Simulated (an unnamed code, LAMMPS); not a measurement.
## A frame of liquid Zn38Se23S15 from 2200 K, run at 600 K (76 atoms): a short ab initio trajectory

Aim: follow a frame of liquid Zn38Se23S15 from 2200 K, run at 600 K (76 atoms) for a short time with forces from DFT, then look at structure and electrons in the last frame.

Main program and level: unnamed code; Kohn-Sham DFT, PBE, PAW (set soft_2, large core), plane waves.

### Step 1. Set-up

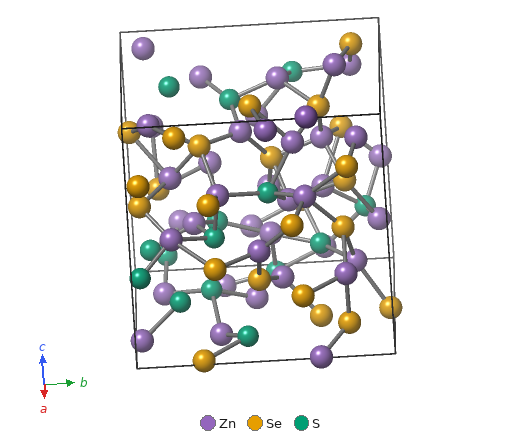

Start, viewed slightly off an axis; zinc purple, selenium orange, sulfur teal. Bonds to atoms that aren't drawn are left out. Some periodic images of atoms are drawn too.

The cell holds 76 atoms: 38 Zn, 23 Se and 15 S. Cell: a = 11.922 Å, b = 11.922 Å, c = 11.922 Å, α = 90.0°, β = 90.0°, γ = 90.0°. 76 atoms (38 Zn, 23 Se, 15 S) placed at random at 4.69 g/cm³, melted at 2500 K for 10 ps at fixed volume with the Stillinger-Weber II-VI potential (Zhou et al., Phys. Rev. B 88, 085309 (2013)). Snapshot at the end of a hold of 5 ps at 2200 K and fixed volume.

Before any run, some limits are plain. The network of bonds at the start is that of the classical potential that made the cell, and needn't be the one that DFT or experiment would give. The cell was made at 2200 K but the dynamics is set to 600 K: the trajectory isn't one at 2200 K. Sampling is at Γ alone, for a cell whose shortest periodic width is 12 Å.

### Step 2. Making the structure

A classical potential supplies the starting structure, since it reaches far longer times than DFT.

This step: classical MD, Stillinger-Weber II-VI potential (Zhou et al., Phys. Rev. B 88, 085309 (2013)) (LAMMPS 22 Jul 2025 - Update 4).

in.lmp

```
# melt-quench of Zn38Se23S15
units metal
atom_style atomic
boundary p p p
region box block 0 11.9218 0 11.9218 0 11.9218
create_box 3 box
mass 1 65.3800   # Zn
mass 2 78.9710   # Se
mass 3 32.0600   # S
create_atoms 1 random 38 259206 NULL overlap 2.03 maxtry 2000
create_atoms 2 random 23 259213 NULL overlap 2.03 maxtry 2000
create_atoms 3 random 15 259220 NULL overlap 2.03 maxtry 2000
pair_style sw
pair_coeff * * CdTeZnSeHgS0.sw Zn Se S
neigh_modify delay 0 every 1 check yes
thermo_style custom step time temp pe press density
thermo_modify norm yes
timestep 0.001
thermo 100
min_style cg
minimize 1e-4 1e-4 200 2000
reset_timestep 0
velocity all create 2500 259207 mom yes dist gaussian
fix lim all nve/limit 0.05
fix lan all langevin 2500 2500 0.1 259208 zero yes
thermo 500
run 1000 post no
unfix lim
unfix lan
thermo 1666
fix md all nvt temp 2500 2500 0.1
run 10000 post no
unfix md
thermo 1000
fix md all nvt temp 2500 2200 0.1
run 3000 post no
unfix md
compute msd all msd com yes
thermo 1250
fix md all nvt temp 2200 2200 0.1
run 5000 post no
print "== T2200: mean square displacement over the hold $(c_msd[4]:%.2f) A^2"
unfix md
uncompute msd
write_dump all custom T2200.dump id type xs ys zs modify sort id
```

Command:

```sh
> lmp -in in.lmp -log none -nocite
```

Numbers of over 12 decimals in the logs are rounded to 6 here.

Output:

```text
LAMMPS (22 Jul 2025 - Update 4)
Created orthogonal box = (0 0 0) to (11.9218 11.9218 11.9218)
Created 38 atoms
Created 23 atoms
Created 15 atoms
   Step          Time           Temp          PotEng         Press         Density
         0   0              0              0.87228655     613186.15      4.6860124
       100   0.1            0             -2.2801611      16846.774      4.6860124
       128   0.128          0             -2.2982593      16914.251      4.6860124
128 steps with 76 atoms
Minimization stats:
  Stopping criterion = energy tolerance
  Energy initial, next-to-last, final =
     0.872286550930809  -2.29805772912016  -2.29825932246383
  Force two-norm initial, final = 139.98394 0.51306016
  Iterations, force evaluations = 128 205
   Step          Time           Temp          PotEng         Press         Density
         0   0              2500          -2.2982593      32192.005      4.6860124
       500   0.5            2679.7342     -1.8941544      36290.587      4.6860124
      1000   1              2650.9627     -1.9387632      40395.326      4.6860124
1000 steps with 76 atoms
   Step          Time           Temp          PotEng         Press         Density
      1000   1              2650.9627     -1.9387632      40395.325      4.6860124
      1666   1.666          2706.7768     -1.9377232      63645.724      4.6860124
      3332   3.332          1952.3312     -1.9574542      44670.945      4.6860124
      4998   4.998          2601.1354     -1.9452064      36092.699      4.6860124
      6664   6.664          3035.2578     -1.9188772      47858.289      4.6860124
      8330   8.33           2445.7645     -1.9541511      33044.97       4.6860124
[... 2 lines left out ...]
10000 steps with 76 atoms
   Step          Time           Temp          PotEng         Press         Density
[... 4 lines left out ...]
3000 steps with 76 atoms
   Step          Time           Temp          PotEng         Press         Density
[... 2 lines left out ...]
     16250   16.25          2435.5455     -1.9359272      51223.482      4.6860124
     17500   17.5           2335.2204     -2.0319815      25996.803      4.6860124
     18750   18.75          2199.0204     -1.9737075      40123.291      4.6860124
     19000   19             2481.0116     -1.9912304      24150.778      4.6860124
5000 steps with 76 atoms
== T2200: mean square displacement over the hold 19.42 A^2
```

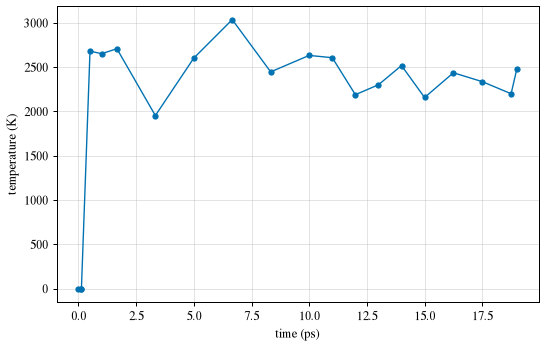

Temperature, plotted against time.

### Step 3. Single point at the start

A single point comes first, to see the forces before anything moves.

input.yaml

```yaml
crystal:
  lattice:
    - [11.9218, 0.0, 0.0]
    - [0.0, 11.9218, 0.0]
    - [0.0, 0.0, 11.9218]
  atoms:
    - { symbol: Zn, position: [0.79417, 0.0236, 0.03202] }
    - { symbol: Zn, position: [0.40996, 0.11497, 0.06768] }
    - { symbol: Zn, position: [0.81218, 0.16015, 0.45172] }
    - { symbol: Zn, position: [0.06683, 0.87867, 0.84035] }
    - { symbol: Zn, position: [0.10314, 0.08669, 0.96882] }
    - { symbol: Zn, position: [0.57999, 0.86226, 0.22942] }
    - { symbol: Zn, position: [0.23177, 0.7483, 0.40776] }
    - { symbol: Zn, position: [0.30932, 0.53761, 0.25443] }
    - { symbol: Zn, position: [0.74055, 0.68451, 0.57187] }
    - { symbol: Zn, position: [0.21428, 0.34566, 0.01008] }
    - { symbol: Zn, position: [0.72495, 0.34828, 0.58923] }
    - { symbol: Zn, position: [0.30181, 0.75635, 0.63943] }
    - { symbol: Zn, position: [0.0674, 0.30049, 0.82291] }
    - { symbol: Zn, position: [0.24362, 0.59926, 0.87101] }
    - { symbol: Zn, position: [0.16467, 0.53878, 0.39342] }
    - { symbol: Zn, position: [0.03752, 0.45944, 0.1797] }
    - { symbol: Zn, position: [0.87357, 0.49731, 0.40827] }
    - { symbol: Zn, position: [0.03918, 0.50609, 0.63919] }
    - { symbol: Zn, position: [0.57487, 0.64754, 0.73367] }
    - { symbol: Zn, position: [0.1797, 0.73942, 0.1349] }
    - { symbol: Zn, position: [0.87813, 0.8268, 0.29656] }
    - { symbol: Zn, position: [0.43991, 0.82567, 0.99122] }
    - { symbol: Zn, position: [0.17831, 0.10228, 0.67386] }
    - { symbol: Zn, position: [0.02455, 0.18515, 0.21079] }
    - { symbol: Zn, position: [0.57056, 0.0952, 0.83433] }
    - { symbol: Zn, position: [0.4082, 0.44625, 0.72364] }
    - { symbol: Zn, position: [0.36085, 0.95901, 0.30984] }
    - { symbol: Zn, position: [0.08329, 0.97412, 0.4584] }
    - { symbol: Zn, position: [0.61328, 0.89419, 0.75408] }
    - { symbol: Zn, position: [0.19818, 0.31744, 0.51698] }
    - { symbol: Zn, position: [0.4819, 0.24642, 0.38172] }
    - { symbol: Zn, position: [0.82637, 0.55028, 0.89026] }
    - { symbol: Zn, position: [0.48941, 0.165, 0.57803] }
    - { symbol: Zn, position: [0.99528, 0.71366, 0.00288] }
    - { symbol: Zn, position: [0.70766, 0.32902, 0.00547] }
    - { symbol: Zn, position: [0.45767, 0.61715, 0.44817] }
    - { symbol: Zn, position: [0.42848, 0.47004, 0.03833] }
    - { symbol: Zn, position: [0.59224, 0.57719, 0.18283] }
    - { symbol: Se, position: [0.1012, 0.83052, 0.59754] }
    - { symbol: Se, position: [0.30069, 0.55821, 0.56476] }
    - { symbol: Se, position: [0.9454, 0.31345, 0.63824] }
    - { symbol: Se, position: [0.54498, 0.28663, 0.72775] }
    - { symbol: Se, position: [0.93478, 0.63188, 0.5312] }
    - { symbol: Se, position: [0.75127, 0.48924, 0.24174] }
    - { symbol: Se, position: [0.28282, 0.1133, 0.45349] }
    - { symbol: Se, position: [0.38174, 0.01729, 0.73488] }
    - { symbol: Se, position: [0.67865, 0.04353, 0.5431] }
    - { symbol: Se, position: [0.69112, 0.82395, 0.41593] }
    - { symbol: Se, position: [0.22696, 0.89065, 0.98889] }
    - { symbol: Se, position: [0.97791, 0.26021, 0.00751] }
    - { symbol: Se, position: [0.62727, 0.71715, 0.02773] }
    - { symbol: Se, position: [0.58593, 0.98605, 0.02716] }
    - { symbol: Se, position: [0.60105, 0.4923, 0.90415] }
    - { symbol: Se, position: [0.97893, 0.04844, 0.74727] }
    - { symbol: Se, position: [0.42784, 0.83725, 0.50512] }
    - { symbol: Se, position: [0.99756, 0.65849, 0.26183] }
    - { symbol: Se, position: [0.85774, 0.82871, 0.08459] }
    - { symbol: Se, position: [0.40344, 0.75295, 0.8084] }
    - { symbol: Se, position: [0.78934, 0.85438, 0.7055] }
    - { symbol: Se, position: [0.98308, 0.32489, 0.38645] }
    - { symbol: Se, position: [0.75463, 0.19421, 0.84999] }
    - { symbol: S, position: [0.67397, 0.32366, 0.39483] }
    - { symbol: S, position: [0.2013, 0.12936, 0.14292] }
    - { symbol: S, position: [0.50395, 0.29833, 0.11187] }
    - { symbol: S, position: [0.411, 0.72794, 0.24182] }
    - { symbol: S, position: [0.77301, 0.17955, 0.1753] }
    - { symbol: S, position: [0.23162, 0.41041, 0.78837] }
    - { symbol: S, position: [0.03223, 0.65406, 0.8096] }
    - { symbol: S, position: [0.3274, 0.18087, 0.89347] }
    - { symbol: S, position: [0.31833, 0.33401, 0.32005] }
    - { symbol: S, position: [0.23038, 0.54781, 0.06309] }
    - { symbol: S, position: [0.17825, 0.90561, 0.29311] }
    - { symbol: S, position: [0.86428, 0.43387, 0.0538] }
    - { symbol: S, position: [0.91342, 0.0326, 0.33875] }
    - { symbol: S, position: [0.54362, 0.07305, 0.30546] }
    - { symbol: S, position: [0.6144, 0.54049, 0.5451] }
kpoints:
  mp_grid: { grid: [1, 1, 1] }
hamiltonian:
  xc: pbe
  pseudopotentials: { kind: paw, core: large }
scf:
  occupations: { method: gaussian, width: 0.05 }
output:
  forces: true
```

Command:

```sh
> dft run input.yaml --threads 4 --pin off --max-ram 8192MiB --backend cpu --events-out ev --progress --plain --runs-dir out
```

Output:

```text
Engine: dft, x86_64-unknown-linux-gnu
Pseudopotentials: kind: paw
Pseudopotential: Zn, paw, valence charge 12, recommended cutoff 420 eV (normal), Zn.paw
Pseudopotential: Se, paw, valence charge 6, recommended cutoff 420 eV (normal), Se.paw#standard-large-core
Pseudopotential: S, paw, valence charge 6, recommended cutoff 420 eV (normal), S.paw
[... 5 lines on functional and potentials left out ...]
Crystal: 76 atoms, lattice volume = 1694.437 Å³
Basis set: ecut = 420 eV, 33059 PW (Γ), exchange–correlation on 160×160×160 points (8 copies of the dense FFT grid, shifted against one another)
Bands: 418, of which v1, the nominal top of the filled ones, is band 342 counted from 1 (341 counted from 0)
Symmetry: 1 space group operations
Space group: P1 (ITA 1), of the structure as read, at distance tolerance 1.2e-4 Å
k-points: 1
[... 7 lines on functional and potentials left out ...]
Initial density: superposition of atomic densities (chi_scale 0.1, normalization cell, long waves kept (reshape's long-wave potential 0.67 eV rms))
Initial wavefunctions: pseudopotential atomic-orbital guess
Functional: x = pbe(κ = 0.804, μ = 0.219515), c = pbe(β = 0.066725)
SCF iter   1: F=—  HF=-198967.851370 eV  |F-HF|=—  |Δ(HF+E_count)|=         —  Δρ=4.00e-2  dr2=1.06e2  ethr=3.10e-3  ⟨swp⟩=9.0  Hψ=2195  notcnv=0  defer=8
preconditioner: auto → LDOS  [metal: Δε(μ)=0.019 eV  Ē_g=9.661 eV  σ=0.050 eV  W_gap=0.21  n_scr=364 (ndim 8)  ℏωp=23.6 eV  f_vac=0.012  D(μ)=53.64/eV (n_scr^D=388)  β→1.0]
SCF iter   2: F=—  HF=-198965.264201 eV  |F-HF|=—  |Δ(HF+E_count)|=    2.59e0  Δρ=3.85e-2  dr2=2.58e1  ethr=3.10e-3  ⟨swp⟩=3.0  Hψ=831  notcnv=0  defer=69
SCF iter   3: F=—  HF=-198958.421828 eV  |F-HF|=—  |Δ(HF+E_count)|=    6.84e0  Δρ=1.31e-2  dr2=2.61e0  ethr=3.10e-3  ⟨swp⟩=3.0  Hψ=775  notcnv=0  defer=41
automatic band count: iteration 3 solves 396 bands in place of 418: the levels show a gap, and the empty bands left out lie too high to hold charge; the band table lists the bands solved (type scf.n_extra_bands for more)
SCF iter   4: F=—  HF=-198957.565561 eV  |F-HF|=—  |Δ(HF+E_count)|=   8.56e-1  Δρ=4.10e-3  dr2=4.08e-1  ethr=3.82e-4  ⟨swp⟩=3.0  Hψ=769  notcnv=0  defer=47
SCF iter   5: F=—  HF=-198957.485637 eV  |F-HF|=—  |Δ(HF+E_count)|=   7.99e-2  Δρ=1.55e-3  dr2=9.75e-2  ethr=5.96e-5  ⟨swp⟩=3.0  Hψ=990  notcnv=0  defer=47
SCF iter   6: F=—  HF=-198957.478259 eV  |F-HF|=—  |Δ(HF+E_count)|=   7.38e-3  Δρ=8.29e-4  dr2=2.36e-2  ethr=1.43e-5  ⟨swp⟩=2.0  Hψ=654  notcnv=0  defer=47
SCF iter   7: F=—  HF=-198957.475241 eV  |F-HF|=—  |Δ(HF+E_count)|=   3.02e-3  Δρ=4.19e-4  dr2=7.67e-3  ethr=3.46e-6  ⟨swp⟩=2.0  Hψ=773  notcnv=0  defer=41
SCF iter   8: F=—  HF=-198957.474235 eV  |F-HF|=—  |Δ(HF+E_count)|=   1.01e-3  Δρ=1.95e-4  dr2=1.68e-3  ethr=1.12e-6  ⟨swp⟩=2.0  Hψ=524  notcnv=0  defer=41
SCF iter   9: F=—  HF=-198957.474026 eV  |F-HF|=—  |Δ(HF+E_count)|=   2.10e-4  Δρ=1.02e-4  dr2=4.29e-4  ethr=2.46e-7  ⟨swp⟩=2.0  Hψ=660  notcnv=0  defer=41
SCF iter  10: F=—  HF=-198957.473993 eV  |F-HF|=—  |Δ(HF+E_count)|=   3.24e-5  Δρ=5.61e-5  dr2=9.18e-5  ethr=6.27e-8  ⟨swp⟩=2.0  Hψ=676  notcnv=0  defer=41
SCF iter  11: F=—  HF=-198957.474004 eV  |F-HF|=—  |Δ(HF+E_count)|=   1.03e-5  Δρ=3.05e-5  dr2=3.29e-5  ethr=1.34e-8  ⟨swp⟩=3.0  Hψ=661  notcnv=0  defer=41
SCF iter  12: F=—  HF=-198957.474000 eV  |F-HF|=—  |Δ(HF+E_count)|=   3.30e-6  Δρ=1.40e-5  dr2=7.77e-6  ethr=4.82e-9  ⟨swp⟩=2.0  Hψ=659  notcnv=0  defer=41
SCF iter  13: F=—  HF=-198957.474000 eV  |F-HF|=—  |Δ(HF+E_count)|=   8.78e-7  Δρ=8.39e-6  dr2=1.79e-6  ethr=1.14e-9  ⟨swp⟩=2.0  Hψ=676  notcnv=0  defer=41
SCF iter  14: F=—  HF=-198957.473999 eV  |F-HF|=—  |Δ(HF+E_count)|=   3.34e-7  Δρ=3.74e-6  dr2=4.66e-7  ethr=2.61e-10  ⟨swp⟩=3.0  Hψ=661  notcnv=0  defer=41
SCF iter  15: F=-198957.473999 eV  HF=-198957.473999 eV  |F-HF|=7.50e-8  |Δ(HF+E_count)|=   2.96e-8  Δρ=1.63e-6  dr2=9.37e-8  ethr=1.46e-11  ⟨swp⟩=3.0  Hψ=1733  notcnv=0
SCF 1 converged in 15 iterations: F = -198957.473999 eV  dr2 = 9.37e-8
  greatest PAW one-centre occupation: 0.986 electrons in one spin orbital (limit 2), on the Zn atom at site 6 (counted from 0), in its partial waves of l = 2
SCF converged after 15 iterations
Free energy (F): -198957.473999 eV
Harris-Foulkes:  -198957.473999 eV  (|F-HF|=7.50e-8)
Internal energy: -198957.428632 eV  (E = F + TS)
E sigma→0 (E₀):  -198957.451315 eV
Entropy (-TS):   -0.045367 eV (-0.597 meV/atom)
Fermi energy:    6.097671 eV
--- Per-component energies (eV) ---
  E_band       = -173.141994
  E_kinetic    = 8799.664286
  E_local      = -82468.877976  (includes V_loc(G=0)·N_el)
  E_nonlocal   = 25030.009705
  E_hartree    = 34477.299947
  E_xc         = -10974.108921
  E_vxc        = -5064.057359  (∫ρ·V_xc dr)
  E_paw        = -129207.957963  (= ΣΔE_a)
  E_vpaw       = -15424.445644  (= ΣTr[D̂ρ^β])
  E_aug_tail   = -0.013725  (compensation charges beyond the density's cutoff)
  E_ewald      = -44613.443984
  E_smearing   = -0.045367  (= −TS)
  E_closure    = 0.000000  (closes the sum)
  Σ components = -198957.473999   (vs F -198957.473999, Δ=0.00e0)
--- Forces (eV/Å), atoms counted from 1 ---
  atom   1  Zn     0.09330378     1.23759114     0.62168467
  atom   2  Zn     0.25557427     0.89645536    -0.08692968
  atom   3  Zn    -0.12391478     0.16676775    -0.90248923
  atom   4  Zn     0.11325658    -0.13067879    -0.82321895
  atom   5  Zn     0.66998177     0.20171734     0.17062261
  atom   6  Zn     0.24353528    -0.00716022     0.33338838
  atom   7  Zn     0.02554903     0.75887591     0.09366648
  atom   8  Zn     0.69664254    -0.51733407     0.11234814
  atom   9  Zn     0.05842115     0.67944307     0.03981972
  atom  10  Zn     0.15773397    -1.10437567    -0.24218168
  atom  11  Zn    -0.53443159    -0.05650453     0.13561284
  atom  12  Zn    -1.07212960     0.72136051    -0.78862463
  atom  13  Zn    -0.46995141    -0.25365157    -0.41452406
  atom  14  Zn    -0.44360156     0.12570786    -0.58291010
[...]
atom  75  S     -1.33995374    -1.11913181    -0.75323986
  atom  76  S     -0.15669161     0.51891372     1.20554302
  max |Σ_I F_I| component: 4.64e-5 eV/Å
```

It took 29 s on 4 threads of Intel Xeon Platinum 8259CL at 2.50GHz (Skylake/Cascade Lake), shared host; peak memory 2.3 GiB; 95 s of CPU time.

The program notes that potentials were chosen by core size.

The run gave:

```
free energy            : -198957.4740 eV
free energy per atom   : -2617.8615 eV/atom
SCF cycles             : 15
r.m.s. force component : 0.6551 eV/Å
longest force          : 1.901 eV/Å
Fermi energy           : 6.098 eV
```

The r.m.s. force component of 0.66 eV/Å sets the starting point.

Length of the force by element:

```csv
element,coordination,atoms,mean length of the force (eV/Å),spread,least,most
S,all,15,1.26,0.426,0.586,1.90
Se,all,23,1.18,0.348,0.545,1.82
Zn,all,38,0.91,0.350,0.148,1.87
```

[end of part 1 of 3]

[Logs are printed without paths, hosts, clocks, repeated set-up lines and the standing remarks that a program may print on its own settings, such as how far it seeks lower states.]

[Hosts, paths, dates, database ids (printed as entryN), source tags and the programs' standing remarks are cut or masked in the printed files.]
